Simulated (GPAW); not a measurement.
**Monolayer T-MgI2: surface electronic structure**

How far below the vacuum do the levels of monolayer T-MgI2 lie, and where along the normal do they sit? Spin–orbit coupling is left out of the bands unless a step names it.

Main program and level: GPAW 26.7.0; DFT, PBEsol, PAW datasets of GPAW, plane waves, scalar-relativistic.

**1. The starting structure**

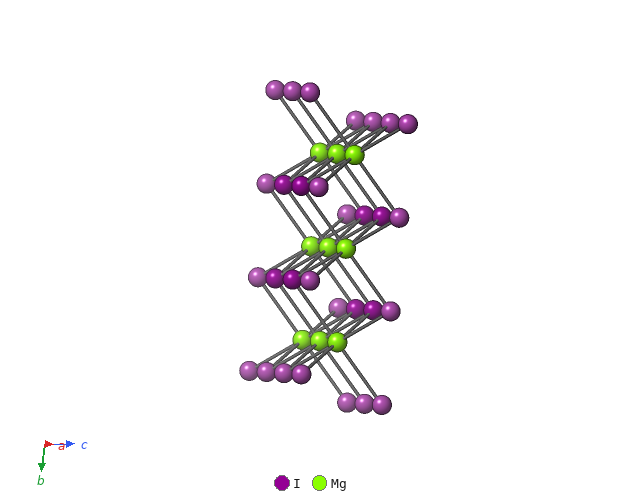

The starting structure, seen from the side, with the c axis across the page (iodine purple, magnesium green). 2×2×1 cells are drawn. Some periodic images of atoms are drawn too.

The cell holds 3 atoms: 2 I and 1 Mg. Its edges and angles: a = 4.140 Å, b = 4.140 Å, c = 18.440 Å, α = 90.0°, β = 90.0°, γ = 120.0°. It derives from MgI2. How the cell was made: sheets cut from a layered crystal; 1 sheet. Regions: L1, 1 atom (1 I); L2, 1 atom (1 Mg); L3, 1 atom (1 I). Vacuum lies along c.

As a file:

```xyz
3
Lattice="4.1400 0.0000 0.0000 -2.0700 3.5853 0.0000 0.0000 0.0000 18.4400" Properties=species:S:1:pos:R:3
I     0.0000    2.3902   10.9400
Mg    0.0000    0.0000    9.2200
I     2.0700    1.1951    7.5000
```

**2. Relaxation**

Levels and vacuum steps follow bond lengths, so the atoms are relaxed first.

Contents of run.py:

```python
import json
import numpy as np
from ase import Atoms
from ase.parallel import paropen
from gpaw import GPAW, PW, FermiDirac, Mixer, MixerDif, setup_paths
from ase.constraints import FixAtoms
from ase.optimize import BFGS

setup_paths.insert(0, '.')
atoms = Atoms(['I', 'Mg', 'I'],
              cell=[[4.14, 0.0, 0.0], [-2.07, 3.585345, 0.0], [0.0, 0.0, 18.44]],
              scaled_positions=[[0.333333, 0.666667, 0.593275], [0.0, 0.0, 0.5], [0.666667, 0.333333, 0.406725]],
              pbc=(True, True, True))
params = dict(mode=PW(420),
              xc='PBEsol',
              kpts={'size': (6, 6, 1), 'gamma': True},
              occupations=FermiDirac(0.02),
              nbands=-8,
              maxiter=200,
              txt='gs.txt',
              mixer=Mixer(0.05, 8, 80))
atoms.calc = calc = GPAW(**params)
opt = BFGS(atoms, trajectory='relax.traj', logfile='relax.log')
done = opt.run(fmax=0.03, steps=45)
atoms.get_potential_energy()
ef = calc.get_fermi_level()
nk, ns = len(calc.get_ibz_k_points()), calc.get_number_of_spins()
out = dict(free=atoms.get_potential_energy(force_consistent=True), ef=ef, nel=calc.get_number_of_electrons(), cell=atoms.cell[:], frac=atoms.get_scaled_positions(wrap=False),
           eig=[[calc.get_eigenvalues(k, s) for k in range(nk)] for s in range(ns)], forces=atoms.get_forces(apply_constraint=False), done=bool(done))
out['v'] = calc.get_electrostatic_potential().mean(axis=(0, 1))
with paropen('out.json', 'w') as f:
    json.dump(out, f, default=lambda a: a.tolist())
```

Command:

```bash
gpaw-setup -f PBEsol I > setup.log
gpaw-setup -f PBEsol Mg > setup.log
OMP_NUM_THREADS=1 mpirun -n 4 gpaw python run.py > run.log
```

Numbers of over 12 decimals in the logs are rounded to 6 here.

Log:

```text
__  _  _
 | _ |_)|_||  |
 |__||  | ||/\| - 26.7.0

units:  Angstrom and eV
cores:  4
OpenMP: True

Versions:

Paths:

Git-hashes:

OMP_NUM_THREADS: 1

Environment variables:
  GPAW_CPUPY:          False
  GPAW_DEBUG:          False
  GPAW_MPI_BACKEND:    cgpaw
  GPAW_MPI_OPTIONS:    None
  GPAW_NO_C_EXTENSION: False
  GPAW_NO_GPU_MPI:     False
  GPAW_TRACE:          False
  GPAW_USE_GPUS:       False

Input parameters:
  mode=PW(ecut=420.0),
  kpts=MonkhorstPack(size=(6, 6, 1), gamma=True),
  maxiter=200,
  mixer=Pulay(name='pulay', nmaxold=8, beta=0.05, weight=80, sigma=0.015, g_ss=None),
  nbands=-8,
  occupations=Occupations(name='fermi-dirac', width=0.02, fixmagmom=False),
  xc=XC(name='PBEsol')

Diagonalizing LCAO Hamiltonian
Converting LCAO to pw mode

         I

       Mg

             I

Atoms  # Å, Bohr magnetons
|   | symbol |         x |        y |         z |    initial magnetic moments |
|---|--------|-----------|----------|-----------|-----------------------------|
| 0 |      I | -0.000002 | 2.390231 | 10.939991 | ( 0.0000,  0.0000,  0.0000) |
| 1 |     Mg |  0.000000 | 0.000000 |  9.220000 | ( 0.0000,  0.0000,  0.0000) |
| 2 |      I |  2.070002 | 1.195114 |  7.500009 | ( 0.0000,  0.0000,  0.0000) |

Unit cell  # Å
| periodic |         x |        y |         z |   lengths |     angles |
|----------|-----------|----------|-----------|-----------|------------|
|      yes |  4.140000 | 0.000000 |  0.000000 |  4.140000 |  90.000000 |
|      yes | -2.070000 | 3.585345 |  0.000000 |  4.140000 |  90.000000 |
|      yes |  0.000000 | 0.000000 | 18.440000 | 18.440000 | 120.000001 |

Number of symmetries: 2
Symmetry operations  # r_c * U_cc + t_c -> r_c
|   | kind |            matrix            |
|---|------|------------------------------|
| 0 |  E   |  1, 0, 0,  0, 1, 0,  0, 0, 1 |
| 1 |  i   | -1, 0, 0,  0,-1, 0,  0, 0,-1 |

BZ-sampling:
  Number of BZ points: 36
  Number of IBZ points: 20

  Monkhorst-Pack size: [6, 6, 1]
  Monkhorst-Pack shift: [0.083333, 0.083333, 0.0]

K-points  # in reciprocal-cell coordinates
|     |                                coordinates |     weight |
|-----|--------------------------------------------|------------|
|   0 | (  0.00000000,   0.00000000,   0.00000000) | 0.02777778 |
|   1 | (  0.00000000,   0.16666667,   0.00000000) | 0.05555556 |
|   2 | (  0.00000000,   0.33333333,   0.00000000) | 0.05555556 |
|   3 | (  0.00000000,   0.50000000,   0.00000000) | 0.02777778 |
|   4 | (  0.16666667,  -0.33333333,   0.00000000) | 0.05555556 |
|   5 | (  0.16666667,  -0.16666667,   0.00000000) | 0.05555556 |
|   6 | (  0.16666667,   0.00000000,   0.00000000) | 0.05555556 |
|   7 | (  0.16666667,   0.16666667,   0.00000000) | 0.05555556 |
|   8 | (  0.16666667,   0.33333333,   0.00000000) | 0.05555556 |
|   9 | (  0.16666667,   0.50000000,   0.00000000) | 0.05555556 |
| ... |                                            |            |
|  19 | (  0.50000000,   0.50000000,   0.00000000) | 0.02777778 |

Plane wave coefficients: 5378
Cutoff: 420.0 eV

Spin-components: 1 (collinear spins)
Bands:           20
Projectors:      15
Spin-degeneracy: 2
Datatype:        complex128

  Storage: CPU
  Wave functions: 33_721_600 bytes (8_430_400 per core)
  Projectors: 37_093_760 bytes (9_273_440 per core)

Parallelization:
  kpt:    4
  domain: 1
  band:   1

Density:
  Valence electrons: 24.0
  Components: 1
  Grid points: [20 20 90]
  Charge: 0.0  # |e|

Potential:
  Grid points: [20 20 90]

species:
  I:
    name:    Iodine
    Z:       53.0
    valence: 7
    core:    46
    charge:  0.0  # [|e|]
    compensation charges:
      type: gauss
      rc: 0.37  # [Å]
      lmax: 2
    cutoffs:
      filter: 2.06  # [Å]
      core: 2.90  # [Å]
    projectors
    | kind |    occ | energy [eV] | rcut [Å] |
    |------|--------|-------------|----------|
    |   5s |  2.000 |     -17.423 |    1.164 |
    |   5p |  5.000 |      -7.100 |    1.164 |
    |    s |        |       9.788 |    1.164 |
    |    p |        |      20.112 |    1.164 |
    |    d |        |       0.000 |    1.164 |

    Using partial waves for I as LCAO basis

  Mg:
    name:    Magnesium
    Z:       12.0
    valence: 10
    core:    2
    charge:  0.0  # [|e|]
    compensation charges:
      type: gauss
      rc: 0.33  # [Å]
      lmax: 2
    cutoffs:
      filter: 1.86  # [Å]
      core: 0.54  # [Å]
    projectors
    | kind |    occ | energy [eV] | rcut [Å] |
    |------|--------|-------------|----------|
    |   2s |  2.000 |     -79.588 |    1.090 |
    |   3s |  2.000 |      -4.679 |    1.090 |
    |   2p |  6.000 |     -46.550 |    1.085 |
    |   3p |  0.000 |      -1.306 |    1.085 |
    |    d |        |       0.000 |    1.037 |

    Using partial waves for Mg as LCAO basis

Reference energy: -392357.685898  # eV

eigensolver:
  PPCG
  Converge bands: occupied
  niter=2

density mixing:
  Pulay-Mixer
  Linear mixing parameters: 0.05
  Old densities: 8
  Fourier metric: weight=80, sigma=0.015

occupation numbers:
  Fermi-Dirac:
    width: 0.0200  # eV

poisson solver:
  ecut: 3360.0  # eV

xc functional:
  name: PBEsol with 2 nearest neighbor stencil

Initialization done in: 1.954 s

convergence criteria:
- Maximum [total energy] change in last 3 cyles: 0.0005 eV / valence electron
- Maximum integral of absolute [dens]ity change: 0.0001 electrons / valence electron
- Maximum integral of absolute [eigenst]ate change: 4e-08 eV^2 / valence electron
maximum number of iterations: 200

SCF iterations
|iter     |     time |      energy | eigst |  dens |
|---------|----------|-------------|-------|-------|
|iter:   1|       0s |   -8.537688 | -0.43 |       |
|iter:   2|       0s |   -8.519112 | -1.92 | -1.38 |
|iter:   3|       0s |   -8.431010 | -2.02 | -1.41 |
|iter:   4|       1s |   -8.427436 | -2.65 | -1.66 |
|iter:   5|       1s |   -8.425937c| -2.83 | -1.79 |
|iter:   6|       2s |   -8.425829c| -3.41 | -2.13 |
|iter:   7|       2s |   -8.425375c| -3.87 | -2.66 |
|iter:   8|       2s |   -8.425387c| -4.40 | -3.18 |
|iter:   9|       3s |   -8.425376c| -4.90 | -3.50 |
|iter:  10|       3s |   -8.425376c| -5.33 | -3.95 |
|iter:  11|       4s |   -8.425375c| -5.72 | -4.15c|
|iter:  12|       4s |   -8.425375c| -6.10 | -5.00c|
|iter:  13|       4s |   -8.425375c| -6.45 | -5.07c|
|iter:  14|       5s |   -8.425375c| -6.85 | -5.54c|
|iter:  15|       5s |   -8.425375c| -7.28 | -5.82c|
|iter:  16|       5s |   -8.425375c| -7.62c| -5.95c|

Converged in 16 steps
SCF loop duration: 6.186 s (0.387 s/step)
Energy contributions relative to reference atoms: (reference = -392357.685898)

[...]
|iter:   2|       6s |   -8.427407c| -6.50 | -3.09 |
|iter:   3|       7s |   -8.427258c| -5.55 | -3.17 |
|iter:   4|       7s |   -8.427233c| -6.42 | -3.64 |
|iter:   5|       8s |   -8.427229c| -6.69 | -4.07c|
|iter:   6|       8s |   -8.427228c| -7.24 | -3.87 |
|iter:   7|       8s |   -8.427228c| -8.18c| -4.60c|

Converged in 7 steps
SCF loop duration: 2.670 s (0.381 s/step)
Energy contributions relative to reference atoms: (reference = -392357.685898)

Energy contributions:
  Kinetic:           9.357936
  Coulomb:          -8.673464
  Zero:             -0.070295
  External:          0.000000
  Xc:               -9.041406
  Entropy:          -0.000000
  Spinorbit:         0.000000
  ----------------------------
  Free energy:      -8.427228
  Extrapolated:     -8.427228

dipole moment: (-2.971671, -5.147084, -0.000220)  # |e|*Ang

Fermi level: -0.940
Eigenvalues  # (at kpt = [0.000, 0.000, 0.000])
| band index |      eig [eV] | occ [0-2] |
|------------|---------------|-----------|
[...]
|        ... |               |           |
[...]
Gap: 3.555 eV
Transition (v -> c):
  (s=0, k=0, n=11, [0.00, 0.00, 0.00]) -> (s=0, k=3, n=12, [0.00, 0.50, 0.00])
Direct/indirect transitions are different
Direct gap: 3.944 eV
Transition at: (s=0, k=0, n=11, [0.00, 0.00, 0.00])

Forces  # eV/Ang
|        x |        y |        z |
|----------|----------|----------|
|  0.00000 | -0.00001 | -0.24615 |  # I    0
|  0.00000 |  0.00000 |  0.00000 |  # Mg   1
| -0.00000 |  0.00001 |  0.24615 |  # I    2

Force computation time: 0.047  # s

         I

       Mg

             I

Atoms  # Å, Bohr magnetons
|   | symbol |         x |        y |         z |    initial magnetic moments |
|---|--------|-----------|----------|-----------|-----------------------------|
| 0 |      I | -0.000002 | 2.390230 | 10.864613 | ( 0.0000,  0.0000,  0.0000) |
| 1 |     Mg |  0.000000 | 0.000000 |  9.220000 | ( 0.0000,  0.0000,  0.0000) |
| 2 |      I |  2.070002 | 1.195115 |  7.575387 | ( 0.0000,  0.0000,  0.0000) |

Unit cell  # Å
| periodic |         x |        y |         z |   lengths |     angles |
|----------|-----------|----------|-----------|-----------|------------|
|      yes |  4.140000 | 0.000000 |  0.000000 |  4.140000 |  90.000000 |
|      yes | -2.070000 | 3.585345 |  0.000000 |  4.140000 |  90.000000 |
|      yes |  0.000000 | 0.000000 | 18.440000 | 18.440000 | 120.000001 |

Initialization done in: 0.150 s

convergence criteria:
- Maximum [total energy] change in last 3 cyles: 0.0005 eV / valence electron
- Maximum integral of absolute [dens]ity change: 0.0001 electrons / valence electron
- Maximum integral of absolute [eigenst]ate change: 4e-08 eV^2 / valence electron
maximum number of iterations: 200

SCF iterations
|iter     |     time |      energy | eigst |  dens |
|---------|----------|-------------|-------|-------|
|iter:   1|       9s |   -8.520193 | -2.43 |       |
|iter:   2|       9s |   -8.500626 | -3.93 | -1.82 |
|iter:   3|      10s |   -8.447991 | -3.00 | -1.90 |
|iter:   4|      10s |   -8.438842 | -3.78 | -2.37 |
|iter:   5|      11s |   -8.437929c| -4.38 | -2.67 |
|iter:   6|      11s |   -8.437508c| -4.79 | -2.64 |
|iter:   7|      12s |   -8.437505c| -6.16 | -3.34 |
|iter:   8|      12s |   -8.437496c| -6.54 | -3.38 |
|iter:   9|      12s |   -8.437495c| -7.54c| -4.00c|

Converged in 9 steps
SCF loop duration: 3.851 s (0.428 s/step)
Energy contributions relative to reference atoms: (reference = -392357.685898)

Energy contributions:
  Kinetic:          12.759856
  Coulomb:         -11.473854
  Zero:             -0.074087
  External:          0.000000
  Xc:               -9.649411
  Entropy:           0.000000
  Spinorbit:         0.000000
  ----------------------------
  Free energy:      -8.437495
  Extrapolated:     -8.437495

dipole moment: (-2.971832, -5.147365, -0.000152)  # |e|*Ang

Fermi level: -0.940
Eigenvalues  # (at kpt = [0.000, 0.000, 0.000])
| band index |      eig [eV] | occ [0-2] |
|------------|---------------|-----------|
[...]
|        ... |               |           |
[...]
Gap: 3.676 eV
Transition (v -> c):
  (s=0, k=0, n=11, [0.00, 0.00, 0.00]) -> (s=0, k=16, n=12, [0.50, 0.00, 0.00])
Direct/indirect transitions are different
Direct gap: 4.127 eV
Transition at: (s=0, k=0, n=11, [0.00, 0.00, 0.00])

Forces  # eV/Ang
|        x |        y |        z |
|----------|----------|----------|
|  0.00000 | -0.00000 |  0.10254 |  # I    0
|  0.00000 |  0.00000 |  0.00000 |  # Mg   1
| -0.00000 |  0.00000 | -0.10254 |  # I    2

Force computation time: 0.048  # s

         I

       Mg

             I

Atoms  # Å, Bohr magnetons
|   | symbol |         x |        y |         z |    initial magnetic moments |
|---|--------|-----------|----------|-----------|-----------------------------|
| 0 |      I | -0.000002 | 2.390230 | 10.885693 | ( 0.0000,  0.0000,  0.0000) |
| 1 |     Mg |  0.000000 | 0.000000 |  9.220000 | ( 0.0000,  0.0000,  0.0000) |
| 2 |      I |  2.070002 | 1.195115 |  7.554307 | ( 0.0000,  0.0000,  0.0000) |

Unit cell  # Å
| periodic |         x |        y |         z |   lengths |     angles |
|----------|-----------|----------|-----------|-----------|------------|
|      yes |  4.140000 | 0.000000 |  0.000000 |  4.140000 |  90.000000 |
|      yes | -2.070000 | 3.585345 |  0.000000 |  4.140000 |  90.000000 |
|      yes |  0.000000 | 0.000000 | 18.440000 | 18.440000 | 120.000001 |

Initialization done in: 0.150 s

convergence criteria:
- Maximum [total energy] change in last 3 cyles: 0.0005 eV / valence electron
- Maximum integral of absolute [dens]ity change: 0.0001 electrons / valence electron
- Maximum integral of absolute [eigenst]ate change: 4e-08 eV^2 / valence electron
maximum number of iterations: 200

SCF iterations
|iter     |     time |      energy | eigst |  dens |
|---------|----------|-------------|-------|-------|
|iter:   1|      13s |   -8.446413c| -3.52 |       |
|iter:   2|      13s |   -8.444839c| -5.02 | -2.37 |
|iter:   3|      14s |   -8.440555c| -4.08 | -2.45 |
|iter:   4|      14s |   -8.439900c| -5.05 | -2.91 |
|iter:   5|      15s |   -8.439736c| -5.13 | -3.33 |
|iter:   6|      15s |   -8.439699c| -5.69 | -3.14 |
|iter:   7|      15s |   -8.439698c| -7.34 | -3.84 |
|iter:   8|      16s |   -8.439698c| -7.78c| -3.88 |
|iter:   9|      16s |   -8.439697c| -7.67c| -4.13c|

Converged in 9 steps
SCF loop duration: 3.577 s (0.397 s/step)
Energy contributions relative to reference atoms: (reference = -392357.685898)

Energy contributions:
  Kinetic:          11.648344
  Coulomb:         -10.552741
  Zero:             -0.072063
  External:          0.000000
  Xc:               -9.463237
  Entropy:          -0.000000
  Spinorbit:         0.000000
  ----------------------------
  Free energy:      -8.439697
  Extrapolated:     -8.439697

dipole moment: (-2.971736, -5.147198, 0.000318)  # |e|*Ang

Fermi level: -0.940
Eigenvalues  # (at kpt = [0.000, 0.000, 0.000])
| band index |      eig [eV] | occ [0-2] |
|------------|---------------|-----------|
[...]
|        ... |               |           |
[...]
|         12 |         0.906 |     0.000 |
|         13 |         1.672 |     0.000 |
|         14 |         2.892 |     0.000 |
|         15 |         3.003 |     0.000 |
|         16 |         3.582 |     0.000 |
|         17 |         3.582 |     0.000 |
|         18 |         3.872 |     0.000 |
|         19 |         5.169 |     0.000 |

Gap: 3.644 eV
Transition (v -> c):
  (s=0, k=0, n=11, [0.00, 0.00, 0.00]) -> (s=0, k=16, n=12, [0.50, 0.00, 0.00])
Direct/indirect transitions are different
Direct gap: 4.076 eV
Transition at: (s=0, k=0, n=11, [0.00, 0.00, 0.00])

Forces  # eV/Ang
|        x |        y |        z |
|----------|----------|----------|
|  0.00000 | -0.00000 |  0.00035 |  # I    0
|  0.00000 |  0.00000 |  0.00000 |  # Mg   1
| -0.00000 |  0.00000 | -0.00035 |  # I    2

Force computation time: 0.051  # s
```

The job ended after 21 s (4 MPI ranks of AMD EPYC 9R14 (Zen 4), shared host; 83 s of CPU time).

Relaxation path:

| step | energy less that of the first step (eV) | largest force (eV/Å) |
| --- | --- | --- |
| 1 | 0.0000 | 0.2588 |
| 2 | -0.0019 | 0.2461 |
| 3 | -0.0121 | 0.1025 |
| 4 | -0.0143 | 0.0004 |

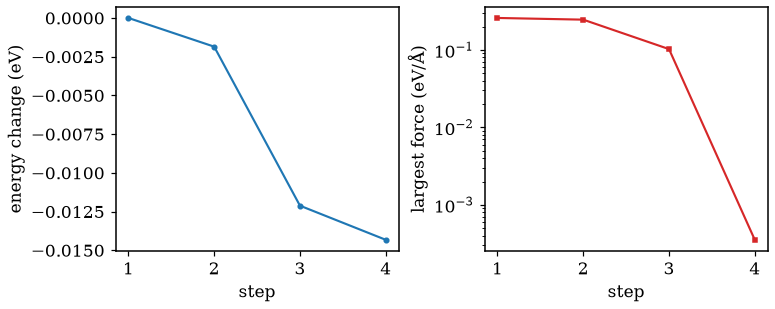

Energy and largest force along the relaxation.

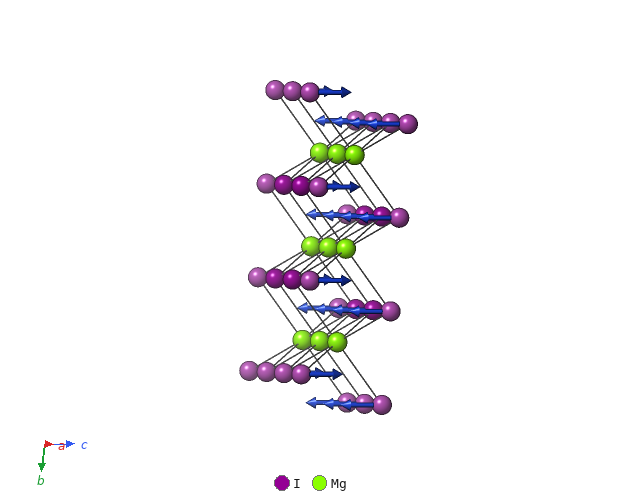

Displacements in the relaxation, exaggerated; the longest in the cell stands for 0.05 Å. 2×2×1 cells are drawn. Some periodic images of atoms are drawn too.

The atoms that moved most (Å):

```
atom     dx     dy      dz  length
  I1  0.000  0.000  -0.054   0.054
  I3  0.000  0.000   0.054   0.054
```

Final coordinates:

```xyz
3
Lattice="4.1400 0.0000 0.0000 -2.0700 3.5853 0.0000 0.0000 0.0000 18.4400" Properties=species:S:1:pos:R:3
I     0.0000    2.3902   10.8857
Mg    0.0000    0.0000    9.2200
I     2.0700    1.1951    7.5543
```

This step gave:

| Quantity | Value |
| --- | --- |
| free energy | -8.440 eV |
| Fermi energy | -0.9404 eV |
| gap on the k-mesh | 3.644 eV |
| ionisation potential, upper face | 6.417 eV |
| upper vacuum level less the lowest empty level (Kohn–Sham affinity) | 2.773 eV |
| ionisation potential, lower face | 6.417 eV |

The relaxation ends 4.8 meV an atom lower, with a reported largest force of 3.5e-4 eV/Å.

[end of part 1 of 2]

[Logs are printed without paths, hosts, clocks, repeated set-up lines and the standing remarks that a program may print on its own settings, such as how far it seeks lower states.]

[Hosts, paths, dates, database ids (printed as entryN), source tags and the programs' standing remarks are cut or masked in the printed files.]

[Maps of the electrostatic potential energy from the unnamed code leave out the sawtooth potential of an applied field or a dipole correction, so their vacuum need not be flat; work functions include it.]
